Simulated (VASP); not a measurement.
# EuO: density of states, spin by spin

EuO, cubic, space group Fm3̄m (No. 225), with a = 5.072 Å. A PBEsol+U calculation with U = 6 eV on Eu f in VASP (11 × 11 × 11 k-points). The cell was relaxed with PBEsol+U. Zero is the Fermi level. The minority spin is drawn downwards.

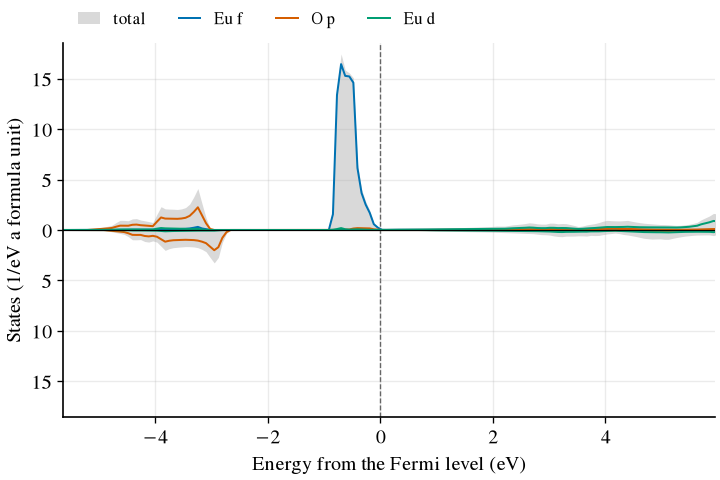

The two spins differ by 7.00 electrons a formula unit: a spin moment of 7.00 μB. Of the few simple magnetic orders tried, parallel moments have the lowest energy. The curves by orbital count only what lies inside spheres round the atoms.

Measured cost: 49 s on 4 MPI ranks of Intel Xeon Platinum 8259CL at 2.50GHz (Skylake/Cascade Lake), shared host (VASP, SCF and DOS, PBEsol+U, spin-polarised, EuO, 2 atoms, k-mesh 11×11×11, cutoff 520 eV).
